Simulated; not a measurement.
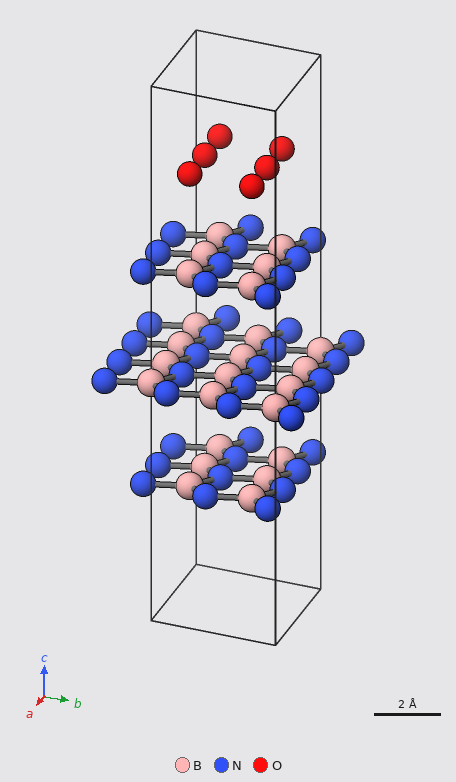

**Figure 1.** The structure as given in the input (ball-and-stick view of the 3 × 2 repeat of the cell, with the vacuum cut short, seen slightly off an axis; bonded neighbours outside the cell are drawn too).

## Single-point calculation, with input and output: B$_{3}$N$_{3}$O (part 1 of 2)

- system: B$_{3}$N$_{3}$O (slab, 7 atoms in the cell)
- method: DFT PBE+D3(BJ), scalar-relativistic, plane waves, PAW, spin-polarised

The structure derives from a Materials Project entry. It belongs to a series of runs on one base structure; here: O lifted by +0.30 A from its best place. Figures and captions count atoms from 1; the log counts them from 0 in places.

## The input
```yaml
crystal:
  lattice:
    - [2.5051851807, 0.0, 0.0]
    - [1.2500915888, 2.1709960408, 0.0]
    - [0.0, 0.0, 25.6789643789]
  atoms:
    - { symbol: B, position: [0.4998931263, 0.4998931263, 0.3310102337] }
    - { symbol: "N", position: [0.8334068837, 0.8334068837, 0.3310102337] }
    - { symbol: B, position: [0.9998931263, 0.9998931263, 0.4610576196] }
    - { symbol: "N", position: [0.3334068837, 0.3334068837, 0.4610576196] }
    - { symbol: B, position: [0.4998931263, 0.4998931263, 0.5911050055] }
    - { symbol: "N", position: [0.8334068837, 0.8334068837, 0.5911050055] }
    - { symbol: O, position: [0.4998931263, 0.4998931263, 0.7132566437], spin: 2.0 }
basis:
  ecutwfc: 420
kpoints:
  mp_grid: { grid: [12, 12, 1] }
hamiltonian:
  xc: pbe
  dispersion: d3bj
scf:
  occupations: { method: gaussian, width: 0.05 }
output:
  forces: true
  stress: true
  eigenvalues: true
  populations: true
  write_density: true
  write_potential: true
  elf: true
  volumetric_format: npy
magnetization:
  spin_polarized: true
efield:
  axis: 3
  dipole_correction: true
  ramp_width: 0.04
```

Launched with:
```bash
dft run input.yaml --threads 1 --pin off --max-ram 2560MiB --backend cpu --events-out ev --progress --plain --runs-dir out
```

## The program's output
```
Engine: dft, x86_64-unknown-linux-gnu
Pseudopotentials: kind: paw
Pseudopotential: B, paw, valence charge 3, recommended cutoff 420 eV (normal), B.paw
Pseudopotential: N, paw, valence charge 5, recommended cutoff 420 eV (normal), N.paw
Pseudopotential: O, paw, valence charge 6, recommended cutoff 420 eV (normal), O.paw
Functional definition: PBE
  parameter kappa = 0.804
  parameter beta = 0.06672455060314922
  exchange = pbe_x(kappa = kappa, mu = beta*pi^2/3)
  correlation = pbe_c(beta = beta)
Crystal: 7 atoms, lattice volume = 139.661 Å³
Basis set: ecut = 420 eV, 2719 PW (Γ), exchange–correlation on 36×36×360 points (8 copies of the dense FFT grid, shifted against one another)
Bands: 23, of which v1, the nominal top of the filled ones, is band 15 counted from 1 (14 counted from 0)
Symmetry: 2 space group operations
k-points: 43 of 144 (time reversal used)
Non-local potential: B, projectors of the file, l = 0: 2, l = 1: 2, l = 2: 1
Non-local potential: N, projectors of the file, l = 0: 2, l = 1: 2, l = 2: 1
Non-local potential: O, projectors of the file, l = 0: 2, l = 1: 2, l = 2: 1
PAW form: soft (Blöchl's): semilocal exchange-correlation on the pseudo side does not see the compensation charge
PAW one-centre angular grid: B, 110 points (default); XC on 64 Gauss nodes
PAW one-centre angular grid: N, 110 points (default); XC on 64 Gauss nodes
PAW one-centre angular grid: O, 110 points (default); XC on 64 Gauss nodes
Starting moments: Σ|m| = 2 μB on 1 of 7 sites
Initial wavefunctions: pseudopotential atomic-orbital guess
Functional: x = pbe(κ = 0.804, μ = 0.2195149727645171), c = pbe(β = 0.06672455060314922)
SCF iter   1: F=—  HF=-2195.681061 eV  |F-HF|=—  |Δ(HF+E_count)|=         —  Δρ=5.24e-2 (↑5.22e-2 ↓5.24e-2)  dr2=1.52e1  dr2_m=5.80e-2  M=2.000 μB ∫|m|=2.003 μB  β_m=1.00  ethr=3.10e-3  p=-0.000 e·Å  D=-6.11e-7 V/Å  ΔV_dip=0.00 eV  dr2_dipole=6.13e-4  V_vac-E_F(+/−)=7.90/7.90 eV  ⟨swp⟩=7.8  Hψ=11410  notcnv=0  defer=3
efield: sawtooth ramp at fractional position 0.0021 (placed from the atoms, in the widest stretch of the axis that holds none; the zero of the levels goes with the place), width 0.0400; the density the first Hamiltonian is built on has a dipole p = -0.000 e·Å; the dipole correction subtracts the counter field D = -6.11e-7 V/Å, which shifts the + side's vacuum level by +0.00 eV against the − side's; the planar-averaged density in the ramp window peaks in size at 2.5e-6 e/Å³
preconditioner: auto → none  [insulator: Δε(μ)=0.128 eV  Ē_g=16.166 eV  σ=0.050 eV  W_gap=0.65  n_scr=16 (ndim 8)  ℏωp=17.2 eV  f_vac=0.485  D(μ)=0.47/eV (n_scr^D=6)  ε∞_Penn≈2.1]
SCF iter   2: F=—  HF=-2191.156961 eV  |F-HF|=—  |Δ(HF+E_count)|=    4.52e0  Δρ=2.22e-2 (↑2.22e-2 ↓2.21e-2)  dr2=2.20e0  dr2_m=2.61e-3  M=2.000 μB ∫|m|=2.007 μB  β_m=1.00  ethr=3.10e-3  p=0.009 e·Å  D=1.20e-2 V/Å  ΔV_dip=-0.31 eV  dr2_dipole=8.47e-4  V_vac-E_F(+/−)=7.66/7.97 eV  ⟨swp⟩=3.4  Hψ=4843  notcnv=0  defer=228  κ⁻¹=1.0e0(r=1)
SCF iter   3: F=—  HF=-2190.688098 eV  |F-HF|=—  |Δ(HF+E_count)|=   4.69e-1  Δρ=2.27e-2 (↑1.44e-2 ↓2.27e-2)  dr2=6.02e0  dr2_m=9.42e-2  M=1.673 μB ∫|m|=1.692 μB  β_m=0.30  ethr=3.10e-3  p=-0.006 e·Å  D=-7.20e-3 V/Å  ΔV_dip=0.18 eV  dr2_dipole=2.94e0  V_vac-E_F(+/−)=7.06/6.87 eV  ⟨swp⟩=3.3  Hψ=4348  notcnv=0  defer=221  κ⁻¹=3.6e-1(r=2)
SCF iter   4: F=—  HF=-2190.574103 eV  |F-HF|=—  |Δ(HF+E_count)|=   1.14e-1  Δρ=1.40e-2 (↑1.35e-2 ↓1.40e-2)  dr2=1.22e0  dr2_m=5.47e-4  M=1.854 μB ∫|m|=1.863 μB  β_m=0.30  ethr=3.10e-3  p=-0.036 e·Å  D=-4.62e-2 V/Å  ΔV_dip=1.19 eV  dr2_dipole=1.73e-1  V_vac-E_F(+/−)=7.53/6.35 eV  ⟨swp⟩=1.9  Hψ=2818  notcnv=0  defer=231  κ⁻¹=1.5e-2(r=3)
SCF iter   5: F=—  HF=-2190.566734 eV  |F-HF|=—  |Δ(HF+E_count)|=   7.37e-3  Δρ=1.03e-2 (↑1.03e-2 ↓1.01e-2)  dr2=1.25e0  dr2_m=2.50e-3  M=1.896 μB ∫|m|=1.906 μB  β_m=1.00  ethr=3.10e-3  p=-0.029 e·Å  D=-3.76e-2 V/Å  ΔV_dip=0.96 eV  dr2_dipole=6.14e-1  V_vac-E_F(+/−)=7.70/6.74 eV  ⟨swp⟩=2.7  Hψ=3065  notcnv=0  defer=236  κ⁻¹=6.7e-3(r=4)
SCF iter   6: F=—  HF=-2190.543719 eV  |F-HF|=—  |Δ(HF+E_count)|=   2.30e-2  Δρ=6.66e-3 (↑4.36e-3 ↓6.66e-3)  dr2=2.50e-1  dr2_m=1.06e-2  M=2.000 μB ∫|m|=2.008 μB  β_m=1.00  ethr=3.10e-3  p=-0.100 e·Å  D=-1.30e-1 V/Å  ΔV_dip=3.33 eV  dr2_dipole=2.83e-2  V_vac-E_F(+/−)=7.87/4.53 eV  ⟨swp⟩=3.2  Hψ=3148  notcnv=0  defer=240  κ⁻¹=3.9e-3(r=5)
SCF iter   7: F=—  HF=-2190.528944 eV  |F-HF|=—  |Δ(HF+E_count)|=   1.48e-2  Δρ=3.49e-3 (↑3.28e-3 ↓3.49e-3)  dr2=1.89e-1  dr2_m=7.35e-5  M=2.000 μB ∫|m|=2.007 μB  β_m=1.00  ethr=8.34e-4  p=-0.099 e·Å  D=-1.28e-1 V/Å  ΔV_dip=3.30 eV  dr2_dipole=2.71e-2  V_vac-E_F(+/−)=7.76/4.46 eV  ⟨swp⟩=1.8  Hψ=2710  notcnv=0  defer=229  κ⁻¹=2.9e-4(r=6)
SCF iter   8: F=—  HF=-2190.503186 eV  |F-HF|=—  |Δ(HF+E_count)|=   2.58e-2  Δρ=2.14e-3 (↑2.02e-3 ↓2.14e-3)  dr2=1.16e-1  dr2_m=6.61e-5  M=2.000 μB ∫|m|=2.007 μB  β_m=1.20  ethr=6.29e-4  p=-0.094 e·Å  D=-1.22e-1 V/Å  ΔV_dip=3.12 eV  dr2_dipole=2.36e-2  V_vac-E_F(+/−)=7.70/4.58 eV  ⟨swp⟩=2.7  Hψ=2310  notcnv=0  defer=230
Mixer restart at iter 8: flushing history
spin-set hold released at iteration 8 (site moments contracting): the magnetisation degrees of freedom join the quasi-Newton model from the next iteration; the mixer history was flushed
SCF iter   9: F=—  HF=-2190.513960 eV  |F-HF|=—  |Δ(HF+E_count)|=   1.08e-2  Δρ=1.24e-2 (↑3.80e-3 ↓1.24e-2)  dr2=2.90e0  dr2_m=4.47e-2  M=1.769 μB ∫|m|=1.786 μB  β_m=1.20  ethr=3.88e-4  p=-0.037 e·Å  D=-4.75e-2 V/Å  ΔV_dip=1.22 eV  dr2_dipole=1.56e0  V_vac-E_F(+/−)=7.28/6.06 eV  ⟨swp⟩=3.6  Hψ=3826  notcnv=0  defer=235  κ⁻¹=1.0e0(r=1)
density mixer auto → broyden: no gap read (density of states about μ 0.81 of a free-electron gas's, 16 screened modes)
SCF iter  10: F=—  HF=-2190.485990 eV  |F-HF|=—  |Δ(HF+E_count)|=   2.80e-2  Δρ=1.99e-3 (↑9.72e-4 ↓1.99e-3)  dr2=6.02e-2  dr2_m=1.13e-3  M=2.000 μB ∫|m|=2.007 μB  β_m=1.20  ethr=3.88e-4  p=-0.099 e·Å  D=-1.28e-1 V/Å  ΔV_dip=3.29 eV  dr2_dipole=2.70e-2  V_vac-E_F(+/−)=7.66/4.37 eV  ⟨swp⟩=3.5  Hψ=3348  notcnv=0  defer=242  κ⁻¹=1.1e-3(r=2)
SCF iter  11: F=—  HF=-2190.479345 eV  |F-HF|=—  |Δ(HF+E_count)|=   6.64e-3  Δρ=1.38e-3 (↑6.46e-4 ↓1.38e-3)  dr2=4.12e-2  dr2_m=5.03e-4  M=2.000 μB ∫|m|=2.008 μB  β_m=1.20  ethr=2.01e-4  p=-0.092 e·Å  D=-1.20e-1 V/Å  ΔV_dip=3.07 eV  dr2_dipole=2.10e-2  V_vac-E_F(+/−)=7.62/4.55 eV  ⟨swp⟩=1.3  Hψ=2706  notcnv=0  defer=240  κ⁻¹=9.3e-5(r=3)
SCF iter  12: F=—  HF=-2190.474129 eV  |F-HF|=—  |Δ(HF+E_count)|=   5.22e-3  Δρ=7.98e-4 (↑3.83e-4 ↓7.98e-4)  dr2=1.15e-2  dr2_m=1.77e-4  M=1.995 μB ∫|m|=2.003 μB  β_m=1.20  ethr=1.37e-4  p=-0.081 e·Å  D=-1.05e-1 V/Å  ΔV_dip=2.69 eV  dr2_dipole=5.52e-3  V_vac-E_F(+/−)=7.54/4.85 eV  ⟨swp⟩=2.0  Hψ=1886  notcnv=0  defer=240  κ⁻¹=1.5e-5(r=4)
SCF iter  13: F=—  HF=-2190.473780 eV  |F-HF|=—  |Δ(HF+E_count)|=   3.49e-4  Δρ=8.14e-4 (↑3.80e-4 ↓8.14e-4)  dr2=1.44e-2  dr2_m=2.32e-4  M=1.999 μB ∫|m|=2.007 μB  β_m=1.20  ethr=3.82e-5  p=-0.081 e·Å  D=-1.05e-1 V/Å  ΔV_dip=2.68 eV  dr2_dipole=7.86e-3  V_vac-E_F(+/−)=7.58/4.90 eV  ⟨swp⟩=1.4  Hψ=2704  notcnv=0  defer=224  κ⁻¹=7.7e-6(r=5)
SCF iter  14: F=—  HF=-2190.472262 eV  |F-HF|=—  |Δ(HF+E_count)|=   1.52e-3  Δρ=5.31e-4 (↑3.13e-4 ↓5.31e-4)  dr2=6.94e-3  dr2_m=3.20e-5  M=1.994 μB ∫|m|=2.003 μB  β_m=1.20  ethr=3.82e-5  p=-0.075 e·Å  D=-9.74e-2 V/Å  ΔV_dip=2.50 eV  dr2_dipole=2.85e-3  V_vac-E_F(+/−)=7.53/5.03 eV  ⟨swp⟩=1.5  Hψ=1845  notcnv=0  defer=224  κ⁻¹=2.6e-6(r=6)
SCF iter  15: F=—  HF=-2190.470628 eV  |F-HF|=—  |Δ(HF+E_count)|=   1.63e-3  Δρ=5.05e-4 (↑2.02e-4 ↓5.05e-4)  dr2=5.81e-3  dr2_m=8.29e-5  M=1.999 μB ∫|m|=2.009 μB  β_m=1.20  ethr=2.31e-5  p=-0.070 e·Å  D=-9.11e-2 V/Å  ΔV_dip=2.34 eV  dr2_dipole=3.20e-3  V_vac-E_F(+/−)=7.57/5.23 eV  ⟨swp⟩=2.4  Hψ=2211  notcnv=0  defer=222  κ⁻¹=1.4e-6(r=7)
SCF iter  16: F=—  HF=-2190.469331 eV  |F-HF|=—  |Δ(HF+E_count)|=   1.30e-3  Δρ=2.24e-4 (↑1.13e-4 ↓2.24e-4)  dr2=1.44e-3  dr2_m=1.46e-5  M=1.996 μB ∫|m|=2.007 μB  β_m=1.20  ethr=1.94e-5  p=-0.063 e·Å  D=-8.20e-2 V/Å  ΔV_dip=2.10 eV  dr2_dipole=8.26e-4  V_vac-E_F(+/−)=7.55/5.44 eV  ⟨swp⟩=2.2  Hψ=2599  notcnv=0  defer=220  κ⁻¹=7.7e-7(r=8)
SCF iter  17: F=—  HF=-2190.468927 eV  |F-HF|=—  |Δ(HF+E_count)|=   4.04e-4  Δρ=1.04e-4 (↑6.84e-5 ↓1.04e-4)  dr2=2.06e-4  dr2_m=2.62e-6  M=1.994 μB ∫|m|=2.005 μB  β_m=1.20  ethr=4.80e-6  p=-0.059 e·Å  D=-7.62e-2 V/Å  ΔV_dip=1.96 eV  dr2_dipole=1.17e-4  V_vac-E_F(+/−)=7.54/5.58 eV  ⟨swp⟩=1.8  Hψ=2132  notcnv=0  defer=222  κ⁻¹=4.3e-7(r=8)
SCF iter  18: F=—  HF=-2190.468876 eV  |F-HF|=—  |Δ(HF+E_count)|=   5.12e-5  Δρ=6.28e-5 (↑3.84e-5 ↓6.28e-5)  dr2=3.34e-5  dr2_m=4.45e-7  M=1.993 μB ∫|m|=2.004 μB  β_m=1.20  ethr=6.86e-7  p=-0.057 e·Å  D=-7.41e-2 V/Å  ΔV_dip=1.90 eV  dr2_dipole=1.62e-5  V_vac-E_F(+/−)=7.54/5.63 eV  ⟨swp⟩=1.7  Hψ=1821  notcnv=0  defer=222  κ⁻¹=2.8e-5(r=8)
SCF iter  19: F=—  HF=-2190.468869 eV  |F-HF|=—  |Δ(HF+E_count)|=   7.30e-6  Δρ=3.71e-5 (↑1.92e-5 ↓3.71e-5)  dr2=5.82e-6  dr2_m=1.65e-7  M=1.993 μB ∫|m|=2.004 μB  β_m=1.20  ethr=1.11e-7  p=-0.056 e·Å  D=-7.29e-2 V/Å  ΔV_dip=1.87 eV  dr2_dipole=2.98e-8  V_vac-E_F(+/−)=7.54/5.67 eV  ⟨swp⟩=2.1  Hψ=2110  notcnv=0  defer=222  κ⁻¹=1.6e-5(r=8)
SCF iter  20: F=—  HF=-2190.468869 eV  |F-HF|=—  |Δ(HF+E_count)|=   6.61e-7  Δρ=1.25e-5 (↑8.98e-6 ↓1.25e-5)  dr2=4.54e-6  dr2_m=2.55e-8  M=1.993 μB ∫|m|=2.004 μB  β_m=1.20  ethr=1.94e-8  p=-0.057 e·Å  D=-7.32e-2 V/Å  ΔV_dip=1.88 eV  dr2_dipole=2.18e-6  V_vac-E_F(+/−)=7.54/5.65 eV  ⟨swp⟩=2.3  Hψ=2361  notcnv=0  defer=225  κ⁻¹=2.3e-5(r=8)
SCF iter  21: F=—  HF=-2190.468868 eV  |F-HF|=—  |Δ(HF+E_count)|=   8.59e-7  Δρ=9.79e-6 (↑4.98e-6 ↓9.79e-6)  dr2=3.25e-7  dr2_m=2.61e-8  M=1.992 μB ∫|m|=2.004 μB  β_m=1.20  ethr=1.51e-8  p=-0.056 e·Å  D=-7.29e-2 V/Å  ΔV_dip=1.87 eV  dr2_dipole=9.50e-8  V_vac-E_F(+/−)=7.53/5.66 eV  ⟨swp⟩=1.7  Hψ=1823  notcnv=0  defer=225  κ⁻¹=2.8e-6(r=8)
SCF iter  22: F=—  HF=-2190.468868 eV  |F-HF|=—  |Δ(HF+E_count)|=   6.87e-8  Δρ=5.66e-6 (↑3.10e-6 ↓5.66e-6)  dr2=4.29e-7  dr2_m=1.14e-8  M=1.992 μB ∫|m|=2.004 μB  β_m=1.20  ethr=1.08e-9  p=-0.056 e·Å  D=-7.30e-2 V/Å  ΔV_dip=1.87 eV  dr2_dipole=1.35e-7  V_vac-E_F(+/−)=7.53/5.66 eV  ⟨swp⟩=2.1  Hψ=2504  notcnv=0  defer=225  κ⁻¹=5.4e-6(r=8)
iter 23 met the thresholds in force, and the SCF goes on: an eigenvalue changes by 1.48 meV, over its tolerance of 0.50 meV (output.eigenvalues, Limitations)
SCF iter  23: F=-2190.468868 eV  HF=-2190.468868 eV  |F-HF|=9.29e-9  |Δ(HF+E_count)|=   2.66e-8  Δρ=1.25e-6 (↑7.87e-7 ↓1.25e-6)  dr2=1.03e-8  dr2_m=2.82e-10  M=1.992 μB ∫|m|=2.004 μB  β_m=1.20  ethr=3.33e-10  p=-0.056 e·Å  D=-7.29e-2 V/Å  ΔV_dip=1.87 eV  dr2_dipole=4.27e-9  V_vac-E_F(+/−)=7.53/5.66 eV  ⟨swp⟩=17.8  Hψ=17261  notcnv=0  κ⁻¹=7.8e-7(r=8)
iter 24 met the thresholds in force, and the SCF goes on: an eigenvalue changes by 0.92 meV, over its tolerance of 0.50 meV (output.eigenvalues, Limitations)
SCF iter  24: F=-2190.468868 eV  HF=-2190.468868 eV  |F-HF|=4.71e-9  |Δ(HF+E_count)|=   2.55e-9  Δρ=6.03e-7 (↑4.12e-7 ↓6.03e-7)  dr2=4.08e-9  dr2_m=7.21e-11  M=1.992 μB ∫|m|=2.004 μB  β_m=1.00  ethr=3.42e-11  p=-0.056 e·Å  D=-7.29e-2 V/Å  ΔV_dip=1.87 eV  dr2_dipole=1.67e-9  V_vac-E_F(+/−)=7.53/5.66 eV  ⟨swp⟩=7.1  Hψ=11022  notcnv=0
Mixer restart at iter 24: flushing history
SCF iter  25: F=-2190.468868 eV  HF=-2190.468868 eV  |F-HF|=9.46e-7  |Δ(HF+E_count)|=   6.20e-8  Δρ=6.63e-6 (↑2.89e-6 ↓6.63e-6)  dr2=7.15e-7  dr2_m=1.15e-8  M=1.992 μB ∫|m|=2.004 μB  β_m=1.00  ethr=1.36e-11  p=-0.056 e·Å  D=-7.29e-2 V/Å  ΔV_dip=1.87 eV  dr2_dipole=2.50e-7  V_vac-E_F(+/−)=7.53/5.66 eV  ⟨swp⟩=2.8  Hψ=3050  notcnv=0  κ⁻¹=1.0e0(r=1)
SCF iter  26: F=-2190.468868 eV  HF=-2190.468868 eV  |F-HF|=7.69e-9  |Δ(HF+E_count)|=   6.04e-8  Δρ=7.99e-7 (↑5.78e-7 ↓7.99e-7)  dr2=8.08e-9  dr2_m=6.91e-11  M=1.992 μB ∫|m|=2.004 μB  ethr=1.36e-11  p=-0.056 e·Å  D=-7.29e-2 V/Å  ΔV_dip=1.87 eV  dr2_dipole=1.16e-11  V_vac-E_F(+/−)=7.53/5.66 eV  ⟨swp⟩=7.1  Hψ=11558  notcnv=0
SCF 1 converged in 26 iterations: F = -2190.468868 eV  dr2 = 8.08e-9
  greatest PAW one-centre occupation: 0.899 electrons in one spin orbital (limit 2), on the O atom at site 6 (counted from 0), in its partial waves of l = 0
```

The PBE+D3(BJ) single point behind this (7 atoms in its input) took 34 s on one thread of Intel Xeon 6975P-C (Granite Rapids), with a peak memory of 0.53 GiB. The host was shared with other jobs. The program was a development build.
